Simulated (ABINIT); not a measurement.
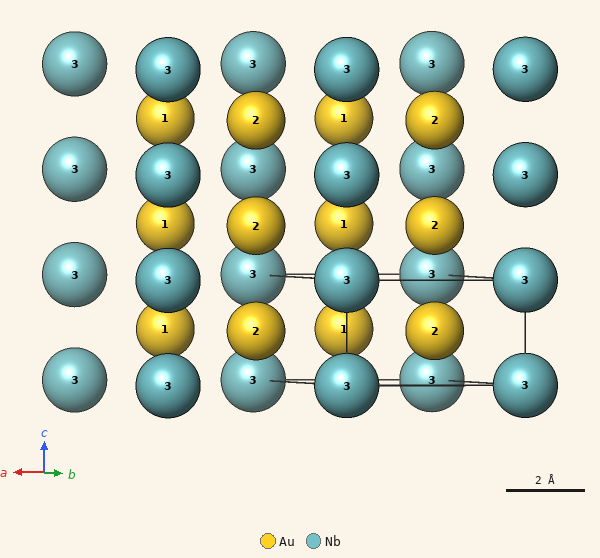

Figure 1. The structure as given in the input (spheres-only view of the cell of the calculation, repeated 2 × 1 × 3, seen at an oblique angle; atoms are numbered from 1 in the order of the input). An atom can appear more than once, as a periodic image.

## Run report: NbAu2, phonons q calculation (part 1 of 2)

NbAu2 (P6/mmm, 3 atoms in the cell), computed with Kohn-Sham DFT of a periodic cell, LDA, PseudoDojo NC SR LDA v0.4.1 standard, no spin polarisation (ABINIT 10.8.3).

The structure derives from an entry of the Crystallography Open Database.

### Output
```
.Version 10.8.3 of ABINIT
 DATASET    1 : space group P6/m m m (#191); Bravais hP (primitive hexag.)
================================================================================
 Values of the parameters that define the memory need for DATASET  1.
     intxc =       0    ionmov =       0      iscf =       7    lmnmax =       7
     lnmax =       7     mgfft =      48  mpssoang =       4    mqgrid =    3001
     natom =       3  nloc_mem =       1    nspden =       1   nspinor =       1
    nsppol =       1      nsym =      24    n1xccc =    2501    ntypat =       2
    occopt =       3   xclevel =       1
       mpw =        3379          nfft =       69120          nkpt =          35
================================================================================
================================================================================

 DATASET    2 : space group P6/m m m (#191); Bravais hP (primitive hexag.)
================================================================================
 Values of the parameters that define the memory need for DATASET  2 (RF).
     intxc =       0      iscf =       7    lmnmax =       7     lnmax =       7
     mgfft =      48  mpssoang =       4    mqgrid =    3001     natom =       3
  nloc_mem =       1    nspden =       1   nspinor =       1    nsppol =       1
      nsym =      24    n1xccc =    2501    ntypat =       2    occopt =       3
   xclevel =       1
      nfft =       69120          nkpt =         288
================================================================================
================================================================================

--------------------------------------------------------------------------------
------------- Echo of variables that govern the present computation ------------
--------------------------------------------------------------------------------
 -outvars: echo values of preprocessed input variables --------
            acell      8.7116374345E+00  8.7116374344E+00  5.1400550590E+00 Bohr
              amu      1.96966540E+02  9.29063800E+01
             ecut      3.50000000E+01 Hartree
           getwfk1          0
           getwfk2          1
                       outvar_i_n : Printing only first  50 k-points.
              ixc           7
           jdtset        1    2
                       outvar_i_n : Printing only first  50 k-points.
           kptopt1          1
           kptopt2          3
         kptrlatt        6    0    0      0    6    0      0    0    8
          kptrlen      4.11204405E+01
            natom           3
            nband1         35
            nband2         35
           nbdbuf1          4
           nbdbuf2          2
           ndtset           2
            ngfft          48      48      30
             nkpt1         35
             nkpt2        288
            nline1          6
            nline2          4
             nqpt1          0
             nqpt2          1
            nstep          80
             nsym          24
           ntypat           2
                       prtocc : prtvol=0, do not print more k-points.
           occopt           3
        optdriver1          0
        optdriver2          1
           prtden           0
        prtebands           0
           prteig           0
            prtwf1          1
            prtwf2          0
              qpt1     0.00000000E+00  0.00000000E+00  0.00000000E+00
              qpt2     3.33333333E-01  3.33333333E-01  5.00000000E-01
           rfphon1          0
           rfphon2          1
            rprim      1.0000000000E+00  0.0000000000E+00  0.0000000000E+00
                      -5.0000000000E-01  8.6602540380E-01  0.0000000000E+00
                       0.0000000000E+00  0.0000000000E+00  1.0000000000E+00
          spgroup         191
           tolvrs1     1.00000000E-15
           tolvrs2     1.00000000E-08
           tolwfr1     1.00000000E-14
           tolwfr2     0.00000000E+00
           tsmear      7.34986000E-03 Hartree
            typat      1  1  2
                       outvars : Printing only first  50 k-points.
           xangst      2.3049999984E+00  1.3307923696E+00  1.3599999991E+00
                       1.7638958032E-11  2.6615847392E+00  1.3599999991E+00
                       0.0000000000E+00  0.0000000000E+00  0.0000000000E+00
            xcart      4.3558187173E+00  2.5148331090E+00  2.5700275295E+00
                       3.3332799827E-11  5.0296662179E+00  2.5700275295E+00
                       0.0000000000E+00  0.0000000000E+00  0.0000000000E+00
             xred      6.6666666667E-01  3.3333333333E-01  5.0000000000E-01
                       3.3333333333E-01  6.6666666667E-01  5.0000000000E-01
                       0.0000000000E+00  0.0000000000E+00  0.0000000000E+00
            znucl       79.00000   41.00000

================================================================================

 chkinp: Checking input parameters for consistency, jdtset=   1.

 chkinp: Checking input parameters for consistency, jdtset=   2.

================================================================================
== DATASET  1 ==================================================================

--- !DatasetInfo
iteration_state: {dtset: 1, }
dimensions: {natom: 3, nkpt: 35, mband: 35, nsppol: 1, nspinor: 1, nspden: 1, mpw: 3379, }
cutoff_energies: {ecut:  35.0, pawecutdg:  -1.0, }
electrons: {nelect:   5.10000000E+01, charge:   0.00000000E+00, occopt:   3.00000000E+00, tsmear:   7.34986000E-03, }
meta: {optdriver: 0, ionmov: 0, optcell: 0, iscf: 7, paral_kgb: 0, }
...

 Exchange-correlation functional for the present dataset will be:
  LDA: Perdew-Wang 92 LSD fit to Ceperley-Alder data - ixc=7
  J.P.Perdew and Y.Wang, PRB 45, 13244 (1992)

 Real(R)+Recip(G) space primitive vectors, cartesian coordinates (Bohr,Bohr^-1):
 R(1)=  8.7116374  0.0000000  0.0000000  G(1)=  0.1147890  0.0662735  0.0000000
 R(2)= -4.3558187  7.5444993  0.0000000  G(2)=  0.0000000  0.1325469  0.0000000
 R(3)=  0.0000000  0.0000000  5.1400551  G(3)=  0.0000000  0.0000000  0.1945504
 Unit cell volume ucvol=  3.3782982E+02 bohr^3
 Angles (23,13,12)=  9.00000000E+01  9.00000000E+01  1.20000000E+02 degrees

 getcut: wavevector=  0.0000  0.0000  0.0000  ngfft=  48  48  30
         ecut(hartree)=     35.000   => boxcut(ratio)=   2.06891

--- Pseudopotential description ------------------------------------------------
- pspini: atom type   1  psp file is ./Au.upf
  79.00000  19.00000  180309                  znucl, zion, pspdat
12 -1012 3 -1 1324                            pspcod,pspxc,lmax,lloc,mmax
     nproj     2     2     2     1

- pspini: atom type   2  psp file is ./Nb.upf
  41.00000  13.00000  180309                  znucl, zion, pspdat
12 -1012 2 -1 1640                            pspcod,pspxc,lmax,lloc,mmax
     nproj     2     2     2     0

   4.08636535E+03                                ecore*ucvol(ha*bohr**3)
--------------------------------------------------------------------------------

================================================================================

--- !BeginCycle
iteration_state: {dtset: 1, }
solver: {iscf: 7, nstep: 80, nline: 6, wfoptalg: 0, }
tolerances: {tolwfr: 1.00E-14, tolvrs: 1.00E-15, }
...

     iter   Etot(hartree)      deltaE(h)  residm     vres2
 ETOT  1  -357.22156246481    -3.572E+02 9.744E-02 6.310E+02
 ETOT  2  -357.23715670594    -1.559E-02 1.309E-05 1.449E+03
 ETOT  3  -357.47680776004    -2.397E-01 2.276E-03 2.450E+01
 ETOT  4  -357.48091732992    -4.110E-03 7.113E-05 1.688E+00
 ETOT  5  -357.48111635790    -1.990E-04 1.679E-06 5.751E-02
 ETOT  6  -357.48112512076    -8.763E-06 8.507E-08 3.617E-04
 ETOT  7  -357.48112518303    -6.227E-08 1.284E-09 4.032E-05
 ETOT  8  -357.48112518903    -5.995E-09 5.602E-11 8.979E-08
 ETOT  9  -357.48112518904    -1.319E-11 1.520E-13 1.375E-10
 ETOT 10  -357.48112518905    -8.470E-12 9.446E-15 2.000E-12
 ETOT 11  -357.48112518904     7.901E-12 9.507E-15 3.382E-14
 ETOT 12  -357.48112518903     8.299E-12 9.519E-15 5.043E-16

 At SCF step   12  max residual=  9.52E-15 < tolwfr=  1.00E-14 AND vres2   =  5.04E-16 < tolvrs=  1.00E-15 =>converged.

 Cartesian components of stress tensor (hartree/bohr^3)
  sigma(1 1)=  1.23827847E-04  sigma(3 2)=  0.00000000E+00
  sigma(2 2)=  1.23827847E-04  sigma(3 1)=  0.00000000E+00
  sigma(3 3)=  8.49989440E-05  sigma(2 1)= -2.38116151E-13

--- !ResultsGS
iteration_state: {dtset: 1, }
comment   : Summary of ground state results
lattice_vectors:
- [  8.7116374,   0.0000000,   0.0000000, ]
- [ -4.3558187,   7.5444993,   0.0000000, ]
- [  0.0000000,   0.0000000,   5.1400551, ]
lattice_lengths: [   8.71164,    8.71164,    5.14006, ]
lattice_angles: [ 90.000,  90.000, 120.000, ] # degrees, (23, 13, 12)
lattice_volume:   3.3782982E+02
convergence: {deltae:  8.299E-12, res2:  5.043E-16, residm:  9.519E-15, diffor: null, }
etotal    :  -3.57481125E+02
entropy   :   0.00000000E+00
fermie    :   5.40282487E-01
cartesian_stress_tensor: # hartree/bohr^3
- [  1.23827847E-04,  -2.38116151E-13,   0.00000000E+00, ]
- [ -2.38116151E-13,   1.23827847E-04,   0.00000000E+00, ]
- [  0.00000000E+00,   0.00000000E+00,   8.49989440E-05, ]
pressure_GPa:  -3.2623E+00
xred      :
- [  6.6667E-01,   3.3333E-01,   5.0000E-01, Au]
- [  3.3333E-01,   6.6667E-01,   5.0000E-01, Au]
- [  0.0000E+00,   0.0000E+00,   0.0000E+00, Nb]
cartesian_forces: # hartree/bohr
- [  8.24229350E-29,   8.56564267E-28,   5.45682632E-31, ]
- [ -4.12114675E-29,  -9.27944623E-28,  -4.77472303E-31, ]
- [ -4.12114675E-29,   7.13803556E-29,  -6.82103290E-32, ]
force_length_stats: {min:   8.24229632E-29, max:   9.28859427E-28, mean:   6.23934423E-28, }
...

 Integrated electronic density in atomic spheres:
 ------------------------------------------------
 Atom  Sphere_radius  Integrated_density
    1        2.00000         15.57702179
    2        2.00000         15.57702179
    3        2.00000          9.39870303
================================================================================

 ----iterations are completed or convergence reached----

 Mean square residual over all n,k,spin=   16.534E-16; max=  95.189E-16
 reduced coordinates (array xred) for    3 atoms
       0.666666666667      0.333333333333      0.500000000000
       0.333333333333      0.666666666667      0.500000000000
       0.000000000000      0.000000000000      0.000000000000
 rms dE/dt=  3.1092E-27; max dE/dt=  7.5394E-27; dE/dt below (all hartree)
    1      -0.000000000000     -0.000000000000     -0.000000000000
    2       0.000000000000      0.000000000000      0.000000000000
    3       0.000000000000      0.000000000000      0.000000000000

 cartesian coordinates (angstrom) at end:
    1      2.30499999843852     1.33079236958411     1.35999999908210
    2      0.00000000001764     2.66158473916822     1.35999999908210
    3      0.00000000000000     0.00000000000000     0.00000000000000

 cartesian forces (hartree/bohr) at end:
    1      0.00000000000000     0.00000000000000     0.00000000000000
    2     -0.00000000000000    -0.00000000000000    -0.00000000000000
    3     -0.00000000000000     0.00000000000000    -0.00000000000000
 frms,max,avg= 4.2296172E-28 9.2794462E-28   0.000E+00  0.000E+00  0.000E+00 h/b

 cartesian forces (eV/Angstrom) at end:
    1      0.00000000000000     0.00000000000000     0.00000000000000
    2     -0.00000000000000    -0.00000000000000    -0.00000000000000
    3     -0.00000000000000     0.00000000000000    -0.00000000000000
 frms,max,avg= 2.1749566E-26 4.7716831E-26   0.000E+00  0.000E+00  0.000E+00 e/A
 length scales=  8.711637434500  8.711637434400  5.140055059000 bohr
              =  4.609999996859  4.609999996806  2.719999998164 angstroms
 Fermi (or HOMO) energy (hartree) =   0.54028   Average Vxc (hartree)=  -0.51371
 Eigenvalues (hartree) for nkpt=  35  k points:
 kpt#   1, nband= 35, wtk=  0.00347, kpt=  0.0000  0.0000  0.0000 (reduced coord)
  -3.38242   -3.38168   -1.59367   -1.59367   -1.58649   -1.58649   -1.58481   -1.58350
  -1.49784   -0.62217   -0.62217   -0.58758    0.17404    0.26595    0.29356    0.32780
   0.32780    0.33491    0.33491    0.38189    0.38189    0.41752    0.41752    0.44978
   0.45883    0.45883    0.64196    0.64402    0.64402    0.76570    0.76570    0.81744
   0.81744    0.82328    0.97328
      occupation numbers for kpt#   1
   2.00000    2.00000    2.00000    2.00000    2.00000    2.00000    2.00000    2.00000
   2.00000    2.00000    2.00000    2.00000    2.00000    2.00000    2.00000    2.00000
   2.00000    2.00000    2.00000    2.00000    2.00000    2.00000    2.00000    1.99999
   1.99997    1.99997    0.00000    0.00000    0.00000    0.00000    0.00000    0.00000
   0.00000    0.00000    0.00000
 prteigrs : prtvol=0 or 1, do not print more k-points.

--- !EnergyTerms
iteration_state     : {dtset: 1, }
comment             : Components of total free energy in Hartree
kinetic             :  1.02862574858198E+02
hartree             :  6.22646766175506E+01
xc                  : -6.33155192157296E+01
Ewald energy        : -2.61795266789825E+02
psp_core            :  1.20959283395771E+01
local_psp           : -2.21985707325158E+02
non_local_psp       :  1.23989917686167E+01
internal            : -3.57474321746770E+02
'-kT*entropy'       : -6.80344226085126E-03
total_energy        : -3.57481125189031E+02
total_energy_eV     : -9.72755697316661E+03
band_energy         : -2.94292325471295E+01
...

 Cartesian components of stress tensor (hartree/bohr^3)
  sigma(1 1)=  1.23827847E-04  sigma(3 2)=  0.00000000E+00
  sigma(2 2)=  1.23827847E-04  sigma(3 1)=  0.00000000E+00
  sigma(3 3)=  8.49989440E-05  sigma(2 1)= -2.38116151E-13

-Cartesian components of stress tensor (GPa)         [Pressure= -3.2623E+00 GPa]
- sigma(1 1)=  3.64314104E+00  sigma(3 2)=  0.00000000E+00
- sigma(2 2)=  3.64314103E+00  sigma(3 1)=  0.00000000E+00
- sigma(3 3)=  2.50075527E+00  sigma(2 1)= -7.00561903E-09

================================================================================
== DATASET  2 ==================================================================
```

Time and hardware: the ABINIT run behind this took 16 min (wall time) on 4 MPI ranks of Intel Xeon 6975P-C (Granite Rapids). The command was `mpirun --bind-to none -np 4 abinit run.abi > log 2>&1`. The host was shared with other jobs, which can slow a run.
